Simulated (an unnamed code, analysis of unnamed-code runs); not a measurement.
# Vibrations at H_i in Ga2O3 (R-3c)

Aim: the vibrational modes that H_i brings to Ga2O3 (R-3c) at charge 0. Model: a cell of 80 host atoms with 1 H put in, relaxed beforehand.

Program: the unnamed code. Level of theory: plane-wave PAW DFT, PBE; finite-displacement force constants among the atoms nearest to a defect, the others at rest; PAW set soft_1. Results are calculated unless marked as measured.

**1. Starting point**

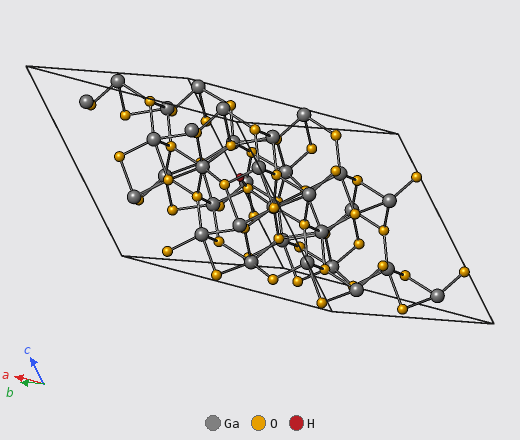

Start, viewed from a free direction; gallium grey, oxygen orange, hydrogen red. Some periodic images of atoms are drawn too.

The cell holds 81 atoms: 32 Ga, 48 O and 1 H. Cell: a = 10.798 Å, b = 10.798 Å, c = 10.798 Å, α = 55.9°, β = 55.9°, γ = 55.9°. It derives from Ga2O3 (space group R-3c). Nearest the centre at fractional (0.526, 0.352, 0.451): O48 at 0.85 Å, Ga1 at 1.17 Å, H81 at 1.31 Å, O15 at 2.26 Å, O20 at 2.36 Å, O47 at 2.37 Å, O29 at 2.40 Å, Ga53 at 2.45 Å.

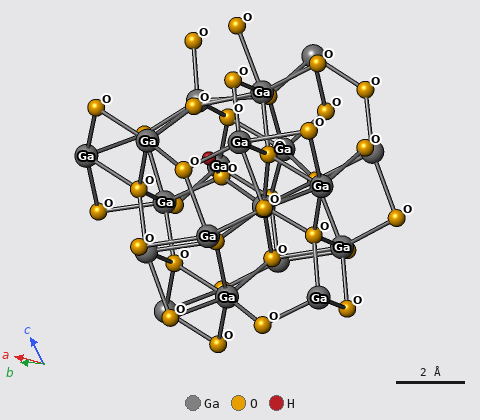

The atoms within 5 Å of the centre.

The cell's shortest repeat is 10.1 Å.

**2. Vibrational modes, charge 0, moment 1**

Displacing only the atoms next to the defect is far cheaper than the whole cell and serves for modes that stay there; each atom costs up to six self-consistent solves.

The 6 atoms nearest to the defect's light atom are displaced in turn, the others stay at rest.

Contents of phon.q0_M1/input.yaml:

```yaml
crystal:
  lattice:
    - [5.05795089, 2.92020934, 9.08261601]
    - [-5.05795089, 2.92020934, 9.08261601]
    - [0.0, -5.84041858, 9.08261604]
  atoms:
    - { symbol: Ga, position: [0.41104787992, 0.4375036373, 0.41701562702] }
    - { symbol: Ga, position: [0.31844631331, 0.31958545331, 0.31945692131] }
[... 6 atom lines left out ...]
    - { symbol: O, position: [0.47240264397, 0.12377651003, 0.2773945135] }
[... 2 atom lines left out ...]
    - { symbol: Ga, position: [0.32212587498, 0.32166405259, 0.81803404909] }
[... 1 atom line left out ...]
    - { symbol: Ga, position: [0.17582340268, 0.1780747918, 0.67810150628] }
    - { symbol: O, position: [0.37391065521, 0.22394856578, 0.52546256825] }
[... 3 atom lines left out ...]
    - { symbol: O, position: [0.47631419782, 0.12372150986, 0.77312993546] }
    - { symbol: O, position: [0.27641625417, 0.47354283426, 0.62099007244] }
[... 1 atom line left out ...]
    - { symbol: Ga, position: [0.32053837537, 0.82263324962, 0.32166373852] }
[... 3 atom lines left out ...]
    - { symbol: O, position: [0.21469461742, 0.52840351753, 0.37526038309] }
[... 1 atom line left out ...]
    - { symbol: O, position: [0.12285905036, 0.77809474833, 0.4728343097] }
    - { symbol: O, position: [0.46941337655, 0.62746551, 0.27424398906] }
[... 3 atom lines left out ...]
    - { symbol: Ga, position: [0.06678906794, 0.57434038568, 0.57385266446] }
    - { symbol: Ga, position: [0.17897160778, 0.67781217911, 0.67559342593] }
    - { symbol: O, position: [0.37585147864, 0.72201399931, 0.52609997714] }
[... 6 atom lines left out ...]
    - { symbol: Ga, position: [0.83204274247, 0.32629303282, 0.31330285993] }
[... 1 atom line left out ...]
    - { symbol: Ga, position: [0.67671977214, 0.17845664153, 0.17968325096] }
    - { symbol: O, position: [0.87303201338, 0.22363319929, 0.02714172185] }
    - { symbol: O, position: [0.71829852416, 0.03489564668, 0.37917564155] }
    - { symbol: O, position: [0.52224330458, 0.37763250792, 0.22011973424] }
    - { symbol: O, position: [0.61644053153, 0.30357975969, 0.46065377981] }
    - { symbol: O, position: [0.97179364597, 0.12686727103, 0.27597414942] }
    - { symbol: O, position: [0.77686286884, 0.47390952578, 0.12319670074] }
[... 2 atom lines left out ...]
    - { symbol: Ga, position: [0.56450611962, 0.06718339995, 0.57939838119] }
    - { symbol: Ga, position: [0.68986503301, 0.16102898506, 0.69250564571] }
    - { symbol: O, position: [0.87382117832, 0.22173922358, 0.52653998652] }
[... 1 atom line left out ...]
    - { symbol: O, position: [0.53346741689, 0.37052732408, 0.70769491042] }
[... 3 atom lines left out ...]
    - { symbol: Ga, position: [0.92548034923, 0.93134434351, 0.42804020854] }
[... 1 atom line left out ...]
    - { symbol: Ga, position: [0.57134700183, 0.57368727204, 0.06969767621] }
    - { symbol: Ga, position: [0.67639444084, 0.67877292146, 0.17742196237] }
[... 1 atom line left out ...]
    - { symbol: O, position: [0.72444945104, 0.52853008759, 0.37325977907] }
[... 6 atom lines left out ...]
    - { symbol: Ga, position: [0.57349446366, 0.57436813182, 0.57161621422] }
[... 3 atom lines left out ...]
    - { symbol: O, position: [0.52442044178, 0.87150743513, 0.72613092195] }
[... 2 atom lines left out ...]
    - { symbol: O, position: [0.77347069026, 0.97653669514, 0.62681584158] }
    - { symbol: H, position: [0.5766021809, 0.36436337491, 0.52731803554] }
  host:
    repeats: [2, 2, 2]
    atoms:
      - { symbol: Ga, position: [0.85584135, 0.85584135, 0.85584135] }
      - { symbol: Ga, position: [0.64415865, 0.64415865, 0.64415865] }
      # ... 8 more atoms of the perfect host
basis:
  ecutwfc: 420
  xc_grid: 2
hamiltonian:
  xc: pbe
  pseudopotentials: { kind: paw, paw: { folder: soft_1 } }
kpoints:
  mp_grid: { grid: [1, 1, 1] }
magnetization:
  spin_polarized: true
  initial_magnetization: 1
  spin_locking: { lock_magnetization: hard }
scf:
  occupations: { method: fermi_dirac, width: 0.01 }
  max_iter: 80
output: {}
checkpoint:
  read: "../q0_M1.relax_smeared.run"
  write: "../phon.q0_M1.run"
  compress: false
  write_wavefunctions: false
  write_every: 100000
phonons:
  supercell: [1, 1, 1]
  displaced_sites: [0, 47, 53, 56, 65, 80]
```

Run with:

```console
$ dft run input.yaml --threads 4 --pin off --max-ram 11304MiB --backend cpu --events-out ev --progress --plain --runs-dir out
```

Numbers of over 12 decimals in the logs are rounded to 6 here.

The program printed:

```text
[... repeated set-up lines and file paths are left out, and long positions are rounded to six places ...]
Engine: dft, aarch64-unknown-linux-gnu
Pseudopotentials: kind: paw
Pseudopotential: Ga, paw, valence charge 13, recommended cutoff 420 eV (normal), soft_1/Ga.paw
Pseudopotential: O, paw, valence charge 6, recommended cutoff 420 eV (normal), soft_1/O.paw
Pseudopotential: H, paw, valence charge 1, recommended cutoff 420 eV (normal), soft_1/H.paw
Functional definition: PBE
  parameter kappa = 0.804
  parameter beta = 0.066725
  exchange = pbe_x(kappa = kappa, mu = beta*pi^2/3)
  correlation = pbe_c(beta = beta)
Crystal: 81 atoms, lattice volume = 804.916 Å³
Basis set: ecut = 420 eV, 15679 PW (Γ), exchange–correlation on 150×150×150 points (8 copies of the dense FFT grid, shifted against one another)
Bands: 434, of which v1, the nominal top of the filled ones, is band 353 counted from 1 (352 counted from 0)
Symmetry: 1 space group operations
k-points: 1
Non-local potential: Ga, projectors of the file, l = 0: 2, l = 1: 2, l = 2: 3, l = 3: 1
Non-local potential: O, projectors of the file, l = 0: 2, l = 1: 2, l = 2: 1
Non-local potential: H, projectors of the file, l = 0: 2, l = 1: 1
PAW form: soft (Blöchl's): semilocal exchange-correlation on the pseudo side does not see the compensation charge
PAW one-centre angular grid: Ga, 590 points (default); XC on 64 Gauss nodes
PAW one-centre angular grid: O, 110 points (default); XC on 64 Gauss nodes
PAW one-centre angular grid: H, 110 points (default); XC on 64 Gauss nodes
Initial density: read from a saved state, or passed on in memory by an earlier SCF of this step, an earlier step, the calling program or the single point that the run made first
Starting moments: Σ|m| = 1 μB on 81 of 81 sites; this step starts from the density that it was given
Initial wavefunctions: those read from a saved state, or passed on in memory by an earlier step or the calling program
Functional: x = pbe(κ = 0.804, μ = 0.219515), c = pbe(β = 0.066725)
iter 1 solved again at ethr=1.06e-11 eV; its pass at ethr=3.10e-3 eV (dr2=7.47e-8 eV) is discarded
SCF iter   1: F=—  HF=-148333.139870 eV  |F-HF|=—  |Δ(HF+E_count)|=         —  Δρ=1.99e-6 (↑1.95e-6 ↓1.99e-6)  dr2=7.47e-8  dr2_m=1.61e-11  M=1.000 μB ∫|m|=1.189 μB  β_m=0.30  ethr=1.06e-11  ⟨swp⟩=1.0  Hψ=2414  notcnv=0
preconditioner: auto → Resta (q_TF=auto, 2.669 Å⁻¹)  ε∞=4.8  [insulator: Δε(μ)=2.498 eV  Ē_g=17.849 eV  σ=0.010 eV  W_gap=1.00  n_scr=276 (ndim 8)  ℏωp=34.8 eV  f_vac=0.017  D(μ)=0.00/eV (n_scr^D=0)  ε∞_Penn≈4.8]
spin=Collinear: Resta preconditioning applied to the charge; magnetization (m = ρ↑ − ρ↓) channel mixes plain (no charge-response kernel on spin).
SCF iter   2: F=—  HF=-148333.139870 eV  |F-HF|=—  |Δ(HF+E_count)|=   3.43e-9  Δρ=1.42e-6 (↑1.39e-6 ↓1.42e-6)  dr2=4.28e-8  dr2_m=9.82e-12  M=1.000 μB ∫|m|=1.189 μB  β_m=0.65  ethr=1.06e-11  ⟨swp⟩=2.0  Hψ=870  notcnv=0
SCF iter   3: F=—  HF=-148333.139870 eV  |F-HF|=—  |Δ(HF+E_count)|=  4.07e-10  Δρ=3.07e-7 (↑3.05e-7 ↓3.07e-7)  dr2=3.21e-9  dr2_m=9.71e-13  M=1.000 μB ∫|m|=1.189 μB  β_m=0.64  ethr=6.08e-12  ⟨swp⟩=2.0  Hψ=1565  notcnv=0
SCF iter   4: F=—  HF=-148333.139870 eV  |F-HF|=—  |Δ(HF+E_count)|=  1.46e-10  Δρ=1.41e-7 (↑1.39e-7 ↓1.41e-7)  dr2=5.46e-10  dr2_m=2.28e-13  M=1.000 μB ∫|m|=1.189 μB  β_m=0.77  ethr=1.00e-12  ⟨swp⟩=2.0  Hψ=1438  notcnv=0
SCF iter   5: F=—  HF=-148333.139870 eV  |F-HF|=—  |Δ(HF+E_count)|=  2.33e-10  Δρ=4.95e-8 (↑4.94e-8 ↓4.95e-8)  dr2=6.61e-11  dr2_m=2.89e-14  M=1.000 μB ∫|m|=1.189 μB  β_m=0.75  ethr=1.00e-12  ⟨swp⟩=1.0  Hψ=868  notcnv=0
SCF iter   6: F=-148333.139870 eV  HF=-148333.139870 eV  |F-HF|=0.00e0  |Δ(HF+E_count)|=  2.91e-11  Δρ=2.10e-8 (↑2.10e-8 ↓2.09e-8)  dr2=1.20e-11  dr2_m=1.10e-14  M=1.000 μB ∫|m|=1.189 μB  ethr=1.00e-12  ⟨swp⟩=4.0  Hψ=2341  notcnv=0
[...]
SCF 12 converged in 9 iterations: F = -148333.139848 eV  dr2 = 1.15e-12
[...]
SCF 13 converged in 4 iterations: F = -148333.139834 eV  dr2 = 1.58e-12
[...]
SCF 14 converged in 9 iterations: F = -148333.139814 eV  dr2 = 1.46e-12
[...]
SCF 33 converged in 4 iterations: F = -148333.139826 eV  dr2 = 1.61e-12
[...]
SCF 34 converged in 9 iterations: F = -148333.139829 eV  dr2 = 7.80e-13
[...]
SCF 35 converged in 4 iterations: F = -148333.139820 eV  dr2 = 1.74e-12
[...]
SCF 36 converged in 9 iterations: F = -148333.139840 eV  dr2 = 8.50e-13
[...]
SCF 37 converged in 4 iterations: F = -148333.139831 eV  dr2 = 1.63e-12
SCF converged after 6 iterations
Magnetization: 1.0000 μB (353.0000 up, 352.0000 down)
Absolute magnetization: 1.0435 μB (∫|ρ↑−ρ↓|, with the PAW one-centre terms)
Spin contamination: 0.0001 ħ² per cell (⟨S²⟩ above its minimum at these occupations)
Per-site moments (μB) at R_I (Å): [(0.00592742, 0.803339), (0.00660435, 0.796225), (0.0064003, 0.803499), [... 78 left out ...]
Free energy (F): -148333.139870 eV
Harris-Foulkes:  -148333.139870 eV  (|F-HF|=0.00e0)
Internal energy: -148333.139870 eV  (E = F + TS)
E sigma→0 (E₀):  -148333.139870 eV
Fermi energy:    10.965896 (↑ 12.468235, ↓ 9.737290) eV
--- Per-component energies (eV) ---
  E_band       = -311.775148
  E_kinetic    = 11713.681825
  E_local      = -52378.027137  (includes V_loc(G=0)·N_el)
  E_nonlocal   = -260.090736
  E_hartree    = 31209.993892
  E_xc         = -5425.313863
  E_vxc        = -6142.421547  (∫ρ·V_xc dr)
  E_paw        = -71863.516759  (= ΣΔE_a)
  E_vpaw       = -15664.934309  (= ΣTr[D̂ρ^β])
  E_aug_tail   = 0.029095  (compensation charges beyond the density's cutoff)
  E_ewald      = -61329.896188
  E_smearing   = -0.000000  (= −TS)
  E_closure    = -0.000000  (closes the sum)
  Σ components = -148333.139870   (vs F -148333.139870, Δ=0.00e0)
--- Forces (eV/Å), atoms counted from 1 ---
  atom   1  Ga     0.00183052    -0.00203031    -0.00537864
  atom   2  Ga    -0.00041924     0.00081470    -0.00150524
  [... 12 atoms left out ...]
  atom  15  O     -0.00024774     0.00022318    -0.00038225
  [... 3 atoms left out ...]
  atom  19  O     -0.00056612    -0.00102127    -0.00053140
  atom  20  O     -0.00080205    -0.00184192    -0.00104832
  [... 8 atoms left out ...]
  atom  29  O     -0.00048086     0.00204437    -0.00096681
  [... 12 atoms left out ...]
  atom  42  Ga     0.00801478     0.00409121    -0.00241103
  [... 4 atoms left out ...]
  atom  47  O      0.00001219     0.00013362    -0.00008900
  atom  48  O     -0.00315653     0.00222557    -0.00798789
  [... 4 atoms left out ...]
  atom  53  Ga    -0.00206777     0.00020909     0.00176777
  [... 27 atoms left out ...]
  atom  81  H     -0.00582171    -0.00447949     0.00842328
  max |Σ_I F_I| component: 9.26e-7 eV/Å
--- Band table (eV) ---
  k-point 0 ↑: bands = ["-10.7466", "-9.9998", "-9.3481", "-9.2897", [... 426 left out ...] "20.2025", "20.2377", "20.3170", "20.4032"]
  k-point 0 ↓: bands = ["-10.7346", "-9.9867", "-9.3355", "-9.2774", [... 426 left out ...] "20.2378", "20.2728", "20.3505", "20.4374"]
--- Phonons: 36 displaced members + reference (amplitude 0.0025 Å, Σ member SCF iterations 244) ---
  symmetry images taken by strict's conditions (phonons.symmetry_images: auto; settled by no image being taken that strict refuses)
  force constants formed among 6 of 81 sites (Ga 0, O 47, Ga 53, O 56, O 65, H 80); the other 75 at rest. The modes move the named sites alone.
  the frequencies, the zero-point energy and the sums are of the block with the acoustic sum rule laid on its rows. Row sums over every site: 7.8e-4 eV/Å² at the most
  transpose residual: 3.8e-4 eV/Å²
  largest component of a force at the reference: 8.4e-3 eV/Å on a named site, 8.0e-3 eV/Å on a site at rest
  frequencies among the named sites at Γ of the cell (cm⁻¹): 198.04 212.72 230.68 241.91 252.13 265.61 289.33 313.37 383.41 396.59 434.54 449.10 473.45 532.15 556.63 879.87 1214.07 3121.62
  unstable modes among the named sites: 0
  frequencies as built, with no sum rule (cm⁻¹): 198.04 212.72 230.68 241.91 252.13 265.61 289.33 313.37 383.41 396.59 434.53 449.10 473.45 532.15 556.63 879.88 1214.08 3121.61
  zero-point energy: 0.647521 eV/cell   skipped modes (ω ≤ 0): 0
  not written: the harmonic force-constant file, the file of eigenvectors (these modes' are written with the force constants), the density of states and the dispersion, which are of every site
```

Run time: 12 min. Hardware: 4 threads of Arm Neoverse V2, shared host; peak memory 2.2 GiB.

Frequencies (cm⁻¹): 198, 213, 231, 242, 252, 266, 289, 313, 383, 397, 435, 449, 473, 532, 557, 880, 1214, 3122.

The highest modes, neighbours within 0.3 cm⁻¹ together, with the atoms that hold the largest share of the mass-weighted motion:

```tsv
mode (cm⁻¹)	modes	mostly on	share
3122	1	H81	0.94
1214	1	H81	0.98
880	1	H81	0.89
557	1	2 O atoms	0.98
532	1	2 O atoms	0.94
473	1	3 O atoms	0.94
449	1	3 O atoms	0.96
435	1	3 O atoms	0.96
397	1	3 O atoms	0.97
383	1	O48	0.74
313	1	3 O atoms	0.92
289	1	Ga54	0.50
```

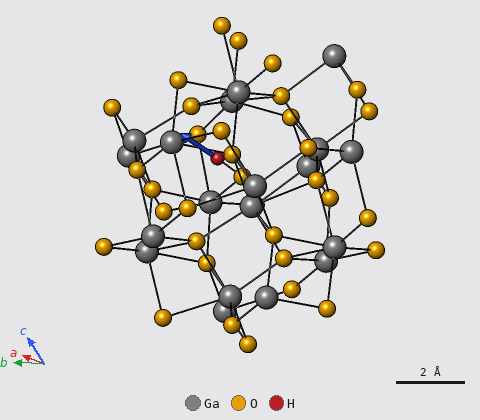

Displacements in the mode at 3122 cm⁻¹; arrows are exaggerated.

The same force constants with one atom's mass changed (harmonic; one of equivalent atoms and modes; a selection: the three modes with most weight on each atom were tried, and rows pass where the shift fits the atom's share). 0.113 u is the muon, whose zero-point motion makes the harmonic value poor.

```tsv
atom	mass (u)	new mass (u)	mode (cm⁻¹)	with the new mass (cm⁻¹)	old over new
H81	1.008	0.113	3122	9055	0.345
H81	1.008	0.113	1214	3593	0.338
H81	1.008	2.014	3122	2275	1.372
H81	1.008	2.014	1214	868	1.400
H81	1.008	2.014	880	663	1.327
H81	1.008	3.016	3122	1913	1.632
H81	1.008	3.016	1214	718	1.690
H81	1.008	3.016	880	587	1.499
O57	15.999	17.999	557	549	1.014
O48	15.999	17.999	473	467	1.014
O48	15.999	17.999	397	388	1.022
O48	15.999	17.999	383	368	1.043
```

**3. Outcome**

```json
{
 "atoms displaced": "6",
 "highest modes": "3122, 1214, 880, 557 cm⁻¹",
 "highest mode lies on": "H81, share 0.94"
}
```

**Reading.** The highest mode among the displaced atoms lies at 3122 cm⁻¹, with a share of 0.94 on H81. More than 3 % above the host's highest zone-centre mode (653 cm⁻¹, from a linear-response run of the host's unit cell, which may be at another functional or a lower cutoff, so it is good to some per cent) lie 3122 cm⁻¹ (H81), 1214 cm⁻¹ (H81), 880 cm⁻¹ (H81). A mode above the host's spectrum can't spread into the crystal, and holding atoms can only lower the highest mode, so that one is local unless the host has higher modes off the zone centre. In the relaxed cell the nearest neighbours of H81 are O48 at 1.00 Å, O57 at 1.76 Å and Ga54 at 2.13 Å. Whether the electrons beyond those of H⁺ bind to the hydrogen or fill the cell's lowest conduction state wasn't tested here; in the second case these are the modes of H⁺ beside free electrons. Deuterium moves the 3122 cm⁻¹ mode to 2275 cm⁻¹, a ratio of 1.372 against √2 = 1.414 for a hydrogen on a fixed wall. These values are harmonic: anharmonicity lowers a free stretch of hydrogen by some per cent, and for hydrogen in a short hydrogen bond or a bridge it is much larger. Limits: harmonic modes at zero temperature, the far atoms held, one cell of 81 atoms sampled at the zone centre, and PBE's own bond lengths, which move frequencies by a few per cent.

[Logs are printed without paths, hosts, clocks, repeated set-up lines and the standing remarks that a program may print on its own settings, such as how far it seeks lower states.]

[Hosts, paths, dates, database ids (printed as entryN), source tags and the programs' standing remarks are cut or masked in the printed files.]

[For some hosts the program warned that the k-mesh of the response run may be too coarse for force constants and the static dielectric constant; such warnings are not shown here.]
